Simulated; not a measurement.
# Run report: CH3ClSi2, single-point calculation

- system: CH3ClSi2
- method: RKS wB97M-V/def2-TZVPP

The geometry comes from this level: PBE0-D4/def2-TZVP.

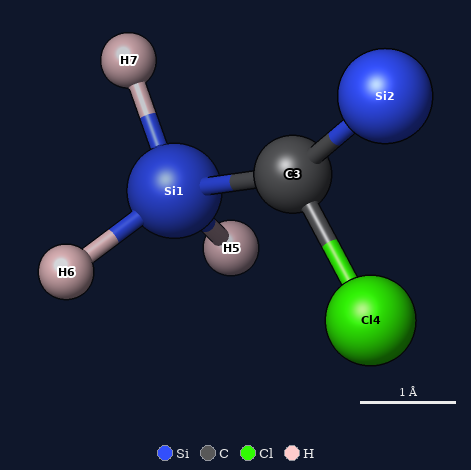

Fig. 1: The input geometry (ball-and-stick view, seen at a tilt; atoms are numbered from 1 in the order of the input). Bond lengths as drawn: C–Cl 1.85 Å, C–Si 1.72 to 1.83 Å and H–Si 1.49 Å.

## Results in brief

```csv
quantity,value
outcome,converged
total energy,−29360.4589 eV
SCF solution under orbital rotations,stable
hardware,"2 threads of Arm Neoverse V2, 23 GiB of memory available, shared host"
wall time,13 s (CPU time 24 s)
peak memory,0.49 GiB
```

## Input file
```yaml
crystal:
  periodic: [false, false, false]
  atoms:
    - {symbol: Si, position_ang: [-0.281347, 0.839187, -0.278412]}
    - {symbol: Si, position_ang: [1.803023, -1.822168, 0.530761]}
    - {symbol: C, position_ang: [0.510373, -0.735720, 0.227685]}
    - {symbol: Cl, position_ang: [-0.591787, -2.115588, 0.782641]}
    - {symbol: H, position_ang: [-1.204603, 0.639065, -1.427469]}
    - {symbol: H, position_ang: [-1.057571, 1.441635, 0.838450]}
    - {symbol: H, position_ang: [0.821913, 1.753588, -0.673664]}
basis:
  gaussian: {orbitals: def2-TZVPP}
hamiltonian: {xc: {name: wB97M-V}}
```

Launched with:
```bash
dft run in.yaml --threads 2 --pin off --events-out ev --progress --plain --max-ram 4352MiB
```

## Log
```
Functional definition: wB97M-V
  name "wB97M-V"
  cite "Mardirossian & Head-Gordon, J. Chem. Phys. 144, 214110 (2016) doi:10.1063/1.4952647"
  cite "Becke, J. Chem. Phys. 107, 8554 (1997) doi:10.1063/1.475007"
  cite "Vydrov & Van Voorhis, J. Chem. Phys. 133, 244103 (2010) doi:10.1063/1.3521275"
  # Of w^i u^j: cxij and so on, Table III.
  parameter omega = 0.3/bohr
  parameter cx = 0.15
  parameter cx01 = 1.007
  parameter cx10 = 0.259
  parameter css00 = 0.443
  parameter css04 = -1.437
  parameter css10 = -4.535
  parameter css20 = -3.390
  parameter css43 = 4.278
  parameter cos00 = 1.000
  parameter cos10 = 1.358
  parameter cos20 = 2.924
  parameter cos21 = -8.812
  parameter cos60 = -1.390
  parameter cos61 = 9.142
  parameter b = 6.0
  parameter c = 0.01
  gx(w, u) = 1 - cx + cx01*u + cx10*w
  gss(w, u) = css00 + css04*u^4 + css10*w + css20*w^2 + css43*w^4*u^3
  gos(w, u) = cos00 + cos10*w + (cos20 + cos21*u)*w^2 + (cos60 + cos61*u)*w^6
  exchange = spin_sum(e_x_unif_sr(omega)*gx(b97_w, b97_u_x)) + cx*exact_x_sr(omega) + exact_x_lr(omega)
  correlation = spin_sum(e_c_pw_mod_same_spin*gss(b97_w, b97_u_same))
      + integral(e_c_pw_mod_opposite_spin*gos(b97_w_opposite, b97_u_opposite)) + vv10(b, c)
1249 factors; their error is unknown
247 factors; integrals over basis functions are off by at most 2.5e-5 eV
mean field evaluation 1: about -29356.6470 eV, gradient 3.9e1 eV
mean field evaluation 2: about -29355.0635 eV, gradient 4.5e1 eV
mean field evaluation 4: about -29360.4244 eV, gradient 1.2e0 eV
mean field evaluation 8: about -29360.4372 eV, gradient 4.4e-2 eV
mean field evaluation 16: about -29360.4588 eV, gradient 5.9e-5 eV
mean field -29360.45880206 eV, -1078.9769597420 hartree, gradient 5.9e-5 eV, S^2 0.000000; 0 other end points of the search recorded, 0 dependent functions left out
reference -29360.45885075 eV, -1078.9769615314 hartree; 27, 27 occupied and 172, 172 virtual orbitals, 1249 factors
Total energy: -29360.45885075 eV, -1078.9769615314 hartree
```
